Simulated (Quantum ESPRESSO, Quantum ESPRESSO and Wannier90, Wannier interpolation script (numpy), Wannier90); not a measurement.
## Tc: intrinsic spin Hall effect

How well does Tc turn a charge current into a spin current?

Calculated with Quantum ESPRESSO and Wannier90; PBE, plane waves, spinors with spin–orbit coupling; Wannier interpolation.

**1. Set-up**

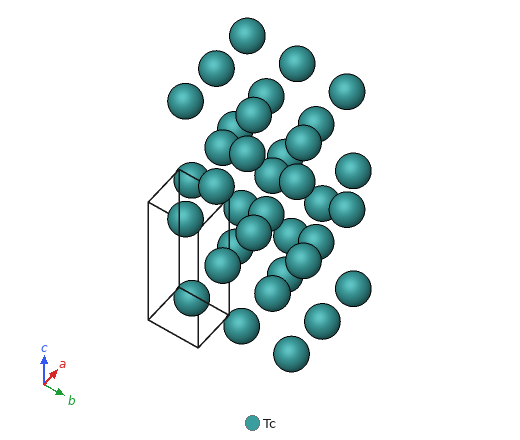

The cell as given, from a free direction (technetium teal). 3×3×2 cells are drawn.

The cell is taken from the Crystallography Open Database. 

**2. Self-consistent run**

A spin Hall current needs spin–orbit coupling here, so the states are spinors from the start. The run fixes the density and the energy scale for the windows of the Wannier step.

Contents of scf.in:

```
&control
  calculation = 'scf', prefix = 'w', outdir = './tmp', pseudo_dir = './pseudo'
/
&system
  ibrav = 0, nat = 2, ntyp = 1
  ecutwfc = 71
  occupations = 'smearing', smearing = 'fd', degauss = 0.003675
  nbnd = 55
  noncolin = .true., lspinorb = .true.
/
&electrons
  conv_thr = 1e-09, mixing_beta = 0.4, mixing_mode = 'plain', electron_maxstep = 100
/
CELL_PARAMETERS angstrom
 2.74000000 0.00000000 0.00000000
 -1.37000000 2.37290961 0.00000000
 0.00000000 0.00000000 4.39800000
ATOMIC_SPECIES
 Tc 1.0 Tc.upf
ATOMIC_POSITIONS crystal
 Tc 0.33333333 0.66666667 0.25000000
 Tc 0.66666667 0.33333333 0.75000000
K_POINTS automatic
 9 9 5 0 0 0
```

Run with:

```sh
> OMP_NUM_THREADS=1 mpirun -n 4 pw.x -nk 4 -in scf.in > scf.out
```

The program printed:

```text
[excerpt: banner, timings and solver notes left out]
Program PWSCF v.7.5 starts
     bravais-lattice index     =            0
     lattice parameter (alat)  =       5.1778  a.u.
     unit-cell volume          =     192.9672 (a.u.)^3
     number of atoms/cell      =            2
     number of atomic types    =            1
     number of electrons       =        30.00
     number of Kohn-Sham states=           55
     kinetic-energy cutoff     =      71.0000  Ry
     charge density cutoff     =     284.0000  Ry
     scf convergence threshold =      1.0E-09
     mixing beta               =       0.4000
     number of iterations used =            8  plain     mixing
     Exchange-correlation= PBE
                           (   1   4   3   4   0   0   0)
     Non magnetic calculation with spin-orbit
     celldm(1)=   5.177850  celldm(2)=   0.000000  celldm(3)=   0.000000
     celldm(4)=   0.000000  celldm(5)=   0.000000  celldm(6)=   0.000000
     crystal axes: (cart. coord. in units of alat)
               a(1) = (   1.000000   0.000000   0.000000 )
               a(2) = (  -0.500000   0.866025   0.000000 )
               a(3) = (   0.000000   0.000000   1.605109 )
     reciprocal axes: (cart. coord. in units 2 pi/alat)
               b(1) = (  1.000000  0.577350 -0.000000 )
               b(2) = (  0.000000  1.154701  0.000000 )
               b(3) = (  0.000000 -0.000000  0.623010 )
     PseudoPot. # 1 for Tc read from file:
     ./pseudo/Tc.upf
     Pseudo is Norm-conserving + core correction, Zval = 15.0
     Generated using ONCVPSP code by D. R. Hamann
     atomic species   valence    mass     pseudopotential
     Tc               15.00     1.00000     Tc( 1.00)
     24 Sym. Ops., with inversion, found (12 have fractional translation)
   Cartesian axes
     site n.     atom                  positions (alat units)
         1        Tc     tau(   1) = (  -0.0000000   0.5773503   0.4012774  )
         2        Tc     tau(   2) = (   0.5000000   0.2886751   1.2038321  )
     number of k points=    36  Fermi-Dirac smearing, width (Ry)=  0.0037
                       cart. coord. in units 2pi/alat
        k(    1) = (   0.0000000   0.0000000   0.0000000), wk =   0.0024691
        k(    2) = (   0.0000000   0.0000000   0.1246021), wk =   0.0049383
        k(    3) = (   0.0000000   0.0000000   0.2492042), wk =   0.0049383
        k(    4) = (   0.0000000   0.1283001   0.0000000), wk =   0.0148148
        k(    5) = (   0.0000000   0.1283001   0.1246021), wk =   0.0296296
        k(    6) = (   0.0000000   0.1283001   0.2492042), wk =   0.0296296
        k(    7) = (   0.0000000   0.2566001   0.0000000), wk =   0.0148148
[... cut ...]
   -15.3843 -15.3843 -15.3395 -15.3395 -15.1611 -15.1611 -15.0915 -15.0915
    17.8566  17.8566  19.2237  19.2237  19.2749  19.2749  19.7376  19.7376
    20.6874  20.6874  20.7749  20.7749  22.5954  22.5954  24.8789  24.8789
    24.9951  24.9951  25.3321  25.3321  30.6330  30.6330  30.6529  30.6529
    30.7121  30.7121  37.2644  37.2644  38.5177  38.5177  38.5760  38.5760
    38.8366  38.8366  38.9080  38.9080  38.9186  38.9186  47.2368
          k = 0.3333 0.5774 0.1246 (  1947 PWs)   bands (ev):
   -43.8806 -43.8806 -43.8806 -43.8806 -18.1582 -18.1582 -18.1498 -18.1498
   -15.4896 -15.4896 -15.3201 -15.3201 -15.1415 -15.1415 -14.9998 -14.9998
    18.1706  18.1706  19.0501  19.0501  19.1061  19.1061  19.7551  19.7551
    20.7524  20.7524  20.7918  20.7918  22.4895  22.4895  24.3638  24.3638
    25.0454  25.0454  25.0993  25.0993  30.9578  30.9578  31.0234  31.0234
    31.6847  31.6847  36.3475  36.3475  36.6308  36.6308  36.7751  36.7751
    39.8632  39.8632  41.0603  41.0603  41.1579  41.1579  46.9040
          k = 0.3333 0.5774 0.2492 (  1950 PWs)   bands (ev):
   -43.8805 -43.8805 -43.8805 -43.8805 -18.1808 -18.1808 -18.1527 -18.1527
   -15.5800 -15.5800 -15.3296 -15.3296 -15.1107 -15.1107 -14.8912 -14.8912
    18.7970  18.7970  18.8496  18.8496  18.9527  18.9527  19.6173  19.6173
    20.8348  20.8348  20.8527  20.8527  22.3813  22.3813  22.9526  22.9526
    25.2098  25.2098  25.2370  25.2370  31.7332  31.7332  31.8276  31.8276
    33.5042  33.5042  35.0268  35.0268  35.0291  35.0291  35.1681  35.1681
    42.2341  42.2341  42.8147  42.8147  42.8639  42.8639  44.9947
     the Fermi energy is    22.7137 ev
!    total energy              =    -339.36827664 Ry
     estimated scf accuracy    <          7.6E-11 Ry
     smearing contrib. (-TS)   =      -0.00100485 Ry
     internal energy E=F+TS    =    -339.36727179 Ry
     The total energy is F=E-TS. E is the sum of the following terms:
     one-electron contribution =     -46.03627229 Ry
     hartree contribution      =      44.42644383 Ry
     xc contribution           =     -54.40348827 Ry
     ewald contribution        =    -283.35395506 Ry
     convergence has been achieved in   8 iterations
     XML data file, charge density, pseudopotentials, collected wavefunctions
     Called by init_run:
     Called by electrons:
     Called by c_bands:
     Called by *egterg:
     Called by h_psi:
                                        0.00s GPU  (     325 calls)
     General routines
     Parallel routines
=------------------------------------------------------------------------------=
   JOB DONE.
=------------------------------------------------------------------------------=
=------------------------------------------------------------------------------=
   JOB DONE.
=------------------------------------------------------------------------------=
```

Run time: 17 s. Hardware: 4 MPI ranks of Intel Xeon 6975P-C (Granite Rapids), shared host.

Read from the output:

```
Fermi energy : 22.71 eV
```

The run, held to time reversal, converged; its Fermi energy lies at 22.71 eV on this program's zero.

**3. States along a path**

A path that lies mostly off the mesh serves as the test of the interpolation.

Contents of bands.in:

```
&control
  calculation = 'bands', prefix = 'w', outdir = './tmp', pseudo_dir = './pseudo', verbosity = 'low'
/
&system
  ibrav = 0, nat = 2, ntyp = 1
  ecutwfc = 71
  occupations = 'smearing', smearing = 'fd', degauss = 0.003675
  nbnd = 55
  noncolin = .true., lspinorb = .true.
/
&electrons
  conv_thr = 1e-09, mixing_beta = 0.4, mixing_mode = 'plain', electron_maxstep = 100, diago_full_acc = .true.
/
CELL_PARAMETERS angstrom
 2.74000000 0.00000000 0.00000000
 -1.37000000 2.37290961 0.00000000
 0.00000000 0.00000000 4.39800000
ATOMIC_SPECIES
 Tc 1.0 Tc.upf
ATOMIC_POSITIONS crystal
 Tc 0.33333333 0.66666667 0.25000000
 Tc 0.66666667 0.33333333 0.75000000
K_POINTS crystal_b
6
 0.00000000 0.00000000 0.00000000 10
 0.50000000 0.00000000 0.00000000 10
 0.33333333 0.33333333 0.00000000 10
 0.00000000 0.00000000 0.00000000 10
 0.00000000 0.00000000 0.50000000 10
 0.50000000 0.00000000 0.50000000 10
```

Run with:

```sh
> OMP_NUM_THREADS=1 mpirun -n 4 pw.x -nk 4 -in bands.in > bands.out
```

The program printed:

```text
[excerpt: banner, timings and solver notes left out]
[banner, memory and clock lines left out]
     bravais-lattice index     =            0
     lattice parameter (alat)  =       5.1778  a.u.
     unit-cell volume          =     192.9672 (a.u.)^3
     number of atoms/cell      =            2
     number of atomic types    =            1
     number of electrons       =        30.00
     number of Kohn-Sham states=           55
     kinetic-energy cutoff     =      71.0000  Ry
     charge density cutoff     =     284.0000  Ry
     Exchange-correlation= PBE
[...]
-43.8982 -43.8982 -43.8982 -43.8982 -18.1563 -18.1563 -18.1563 -18.1563
   -15.4524 -15.4524 -15.4524 -15.4524 -14.8739 -14.8739 -14.8739 -14.8739
    17.3160  17.3160  17.3160  17.3160  18.9295  18.9295  18.9295  18.9295
    22.7600  22.7600  22.7600  22.7600  24.0540  24.0540  24.0540  24.0540
    25.8328  25.8328  25.8328  25.8328  27.0084  27.0084  27.0084  27.0084
    34.0662  34.0662  34.0662  34.0662  39.0863  39.0863  39.0863  39.0863
    40.4001  40.4001  40.4001  40.4001  44.3104  44.3104  44.3104
     XML data file, pseudopotentials, collected wavefunctions
                                        0.00s GPU  (     471 calls)
                                        0.00s GPU  (     471 calls)
```

Elapsed: 18 s, on 4 MPI ranks.

**4. States on the Wannier mesh**

This interface needs every point of a uniform mesh, without symmetry, and many empty states for the outer window.

Contents of nscf.in:

```
&control
  calculation = 'nscf', prefix = 'w', outdir = './tmp', pseudo_dir = './pseudo', verbosity = 'low'
/
&system
  ibrav = 0, nat = 2, ntyp = 1
  ecutwfc = 71
  occupations = 'smearing', smearing = 'fd', degauss = 0.003675
  nbnd = 90
  noncolin = .true., lspinorb = .true.
  nosym = .true., noinv = .true.
/
&electrons
  conv_thr = 1e-09, mixing_beta = 0.4, mixing_mode = 'plain', electron_maxstep = 100, diago_full_acc = .true.
/
CELL_PARAMETERS angstrom
 2.74000000 0.00000000 0.00000000
 -1.37000000 2.37290961 0.00000000
 0.00000000 0.00000000 4.39800000
ATOMIC_SPECIES
 Tc 1.0 Tc.upf
ATOMIC_POSITIONS crystal
 Tc 0.33333333 0.66666667 0.25000000
 Tc 0.66666667 0.33333333 0.75000000
K_POINTS crystal
108
 0.0000000000 0.0000000000 0.0000000000 0.00925926
 0.0000000000 0.0000000000 0.3333333333 0.00925926
 0.0000000000 0.0000000000 0.6666666667 0.00925926
 ... (the rest of the uniform mesh)
```

Run with:

```sh
> OMP_NUM_THREADS=1 mpirun -n 4 pw.x -nk 4 -in nscf.in > nscf.out
```

The program printed:

```text
[excerpt: banner, timings and solver notes left out]
[banner, memory and clock lines left out]
     bravais-lattice index     =            0
     lattice parameter (alat)  =       5.1778  a.u.
     unit-cell volume          =     192.9672 (a.u.)^3
     number of atoms/cell      =            2
     number of atomic types    =            1
     number of electrons       =        30.00
     number of Kohn-Sham states=           90
     kinetic-energy cutoff     =      71.0000  Ry
     charge density cutoff     =     284.0000  Ry
[...]
Dense  grid:    15597 G-vectors     FFT dimensions: (  27,  27,  45)
     The potential is recalculated from file :
     ./tmp/w.save/charge-density
     Starting wfcs are   40 randomized atomic wfcs +   50 random wfcs
     Band Structure Calculation
     End of band structure calculation
     Number of k-points >= 100: set verbosity='high' to print the bands.
     the Fermi energy is    22.6256 ev
     (compare with:    22.7137 eV, computed in scf)
     XML data file, pseudopotentials, collected wavefunctions
                                        0.00s GPU  (     988 calls)
                                        0.00s GPU  (     988 calls)
```

The job ended after 72 s (4 MPI ranks; 4.8 min of CPU time).

**5. Overlaps, projections and spin matrices**

Overlaps between neighbouring points give spreads and the position operator; the spin matrices serve the spin current.

Contents of pw2wan.in:

```
&inputpp
  outdir = './tmp', prefix = 'w', seedname = 'w'
  write_mmn = .true., write_amn = .true., write_spn = .true., spn_formatted = .true.
/
```

Run with:

```sh
> OMP_NUM_THREADS=1 mpirun -n 4 pw2wannier90.x -in pw2wan.in > pw2wannier90.out
```

The program printed:

```text
[excerpt: banner, timings and solver notes left out]
[banner, memory and clock lines left out]
     Reading nscf_save data
     ./tmp/w.save/
     IMPORTANT: XC functional enforced from input :
     Exchange-correlation= PBE
                           (   1   4   3   4   0   0   0)
     Any further DFT definition will be discarded
     Please, verify this is what you really want
     Reading collected, re-writing distributed wavefunctions
      Spin CASE ( non-collinear )
  Wannier mode is: standalone
  -----------------
  *** Reading nnkp
  -----------------
[...]
-0.000005    0.577353    0.401277  1  1  1    1.000000
[... cut ...]
  *** Compute  A projections
  Number of local k points =      108
  AMN calculated
  ---------------
  *** Compute  M
  ---------------
  Number of local k points =      108
  MMN calculated
  ------------------
  *** Compute  Spin
  ------------------
  Number of local k points =      108
  SPIN calculated
  *** Orbital terms are not computed
  *** SHC terms are not computed
  ----------------
  *** Write bands
  ----------------
  *** Plot info is not printed
  *** Parity info is not printed
  ------------
  *** Stop pp
  ------------
     Internal routines:
     Internal routines:
```

It took 20 s on 4 MPI ranks; 79 s of CPU time.

**6. Wannier90**

The subspace is chosen for smoothness across the zone with the frozen states kept; with no localisation steps the functions are the projections of the trial orbitals on that subspace.

Contents of w.win:

```
num_wann = 36
num_bands = 74
exclude_bands = 1-16
dis_win_max = 66.72
dis_froz_max = 25.71
dis_num_iter = 40
dis_conv_tol = 1e-7
dis_mix_ratio = 0.8
num_iter = 0
conv_tol = 1e-6
conv_window = 4
num_print_cycles = 50
guiding_centres = true
spinors = true
spn_formatted = true
write_u_matrices = true
begin projections
f=0.333333,0.666667,0.250000:s;p;d
f=0.666667,0.333333,0.750000:s;p;d
end projections
begin unit_cell_cart
ang
 2.74000000 0.00000000 0.00000000
 -1.37000000 2.37290961 0.00000000
 0.00000000 0.00000000 4.39800000
end unit_cell_cart
begin atoms_frac
Tc 0.33333333 0.66666667 0.25000000
Tc 0.66666667 0.33333333 0.75000000
end atoms_frac
mp_grid = 6 6 3
begin kpoints
 0.0000000000 0.0000000000 0.0000000000
 0.0000000000 0.0000000000 0.3333333333
 0.0000000000 0.0000000000 0.6666666667
 ... (the rest of the uniform mesh)
end kpoints
```

Run with:

```sh
> OMP_NUM_THREADS=1 mpirun -n 4 wannier90.x w > wannier90.out
```

The program printed:

```text
[excerpt: banners, tables of k-points and intermediate centres left out]
                                    SYSTEM
                                    ------
                              Lattice Vectors (Ang)
                    a_1     2.740000   0.000000   0.000000
                    a_2    -1.370000   2.372910   0.000000
                    a_3     0.000000   0.000000   4.398000
                   Unit Cell Volume:      28.59479  (Ang^3)
                        Reciprocal-Space Vectors (Ang^-1)
                    b_1     2.293133   1.323941  -0.000000
                    b_2     0.000000   2.647882   0.000000
                    b_3     0.000000  -0.000000   1.428646
 *----------------------------------------------------------------------------*
 |   Site       Fractional Coordinate          Cartesian Coordinate (Ang)     |
 +----------------------------------------------------------------------------+
 | tc   1   0.33333   0.66667   0.25000   |   -0.00000   1.58194   1.09950    |
 | tc   2   0.66667   0.33333   0.75000   |    1.37000   0.79097   3.29850    |
 *----------------------------------------------------------------------------*
                                ------------
                                K-POINT GRID
[... cut ...]
  WF centre and spread   18  (  0.000005,  1.579603,  1.099500 )     0.86512045
  WF centre and spread   19  (  1.369991,  0.790975,  3.298500 )     2.15593446
  WF centre and spread   20  (  1.369991,  0.790975,  3.298500 )     2.15593446
  WF centre and spread   21  (  1.370006,  0.790967,  3.298500 )     2.24454137
  WF centre and spread   22  (  1.370006,  0.790967,  3.298500 )     2.24454137
  WF centre and spread   23  (  1.370003,  0.739235,  3.298500 )     2.24899219
  WF centre and spread   24  (  1.370003,  0.739235,  3.298500 )     2.24899219
  WF centre and spread   25  (  1.370000,  0.846369,  3.298500 )     2.24962588
  WF centre and spread   26  (  1.370000,  0.846369,  3.298500 )     2.24962588
  WF centre and spread   27  (  1.370000,  0.790970,  3.298500 )     0.84211756
  WF centre and spread   28  (  1.370000,  0.790970,  3.298500 )     0.84211756
  WF centre and spread   29  (  1.369994,  0.769909,  3.298500 )     0.87150483
  WF centre and spread   30  (  1.369994,  0.769909,  3.298500 )     0.87150483
  WF centre and spread   31  (  1.370000,  0.812311,  3.298500 )     0.87150720
  WF centre and spread   32  (  1.370000,  0.812311,  3.298500 )     0.87150720
  WF centre and spread   33  (  1.369997,  0.788629,  3.298500 )     0.86512096
  WF centre and spread   34  (  1.369997,  0.788629,  3.298500 )     0.86512096
  WF centre and spread   35  (  1.369995,  0.793306,  3.298500 )     0.86512045
  WF centre and spread   36  (  1.369995,  0.793306,  3.298500 )     0.86512045
  Sum of centres and spreads ( 24.660000, 42.712373, 79.164000 )    52.85785975
         Spreads (Ang^2)       Omega I      =    30.835221501
        ================       Omega D      =     0.058024706
                               Omega OD     =    21.964613513
    Final Spread (Ang^2)       Omega Total  =    52.857859719
 Writing checkpoint file w.chk... done
 *---------------------------------------------------------------------------*
 |                               PLOTTING                                    |
 *---------------------------------------------------------------------------*
 *===========================================================================*
 *===========================================================================*
 All done: wannier90 exiting
```

Wannier90's subspace iteration was stopped at its cap, which is common practice; the check of the interpolation is the first test of the model.

Read from the output:

- gauge-invariant spread: 30.84 Å²
- diagonal spread: 0.05802 Å²
- off-diagonal spread: 21.96 Å²
- total spread: 52.86 Å²

[end of part 1 of 2]

[Logs and program files are shortened in this print: banners, set-up blocks, solver, clock and traceback lines can be left out without a mark of their own.]

[Logs are printed without paths, hosts, clocks, repeated set-up lines and the standing remarks that a program may print on its own settings, such as how far it seeks lower states.]

[Hosts, paths, dates, database ids (printed as entryN), source tags and the programs' standing remarks are cut or masked in the printed files.]

[Where a cell is said to come from a database of computed structures, the database is the Materials Project.]

[Lattice constants of own cells that a recipe calls measured were typed without a cited source.]
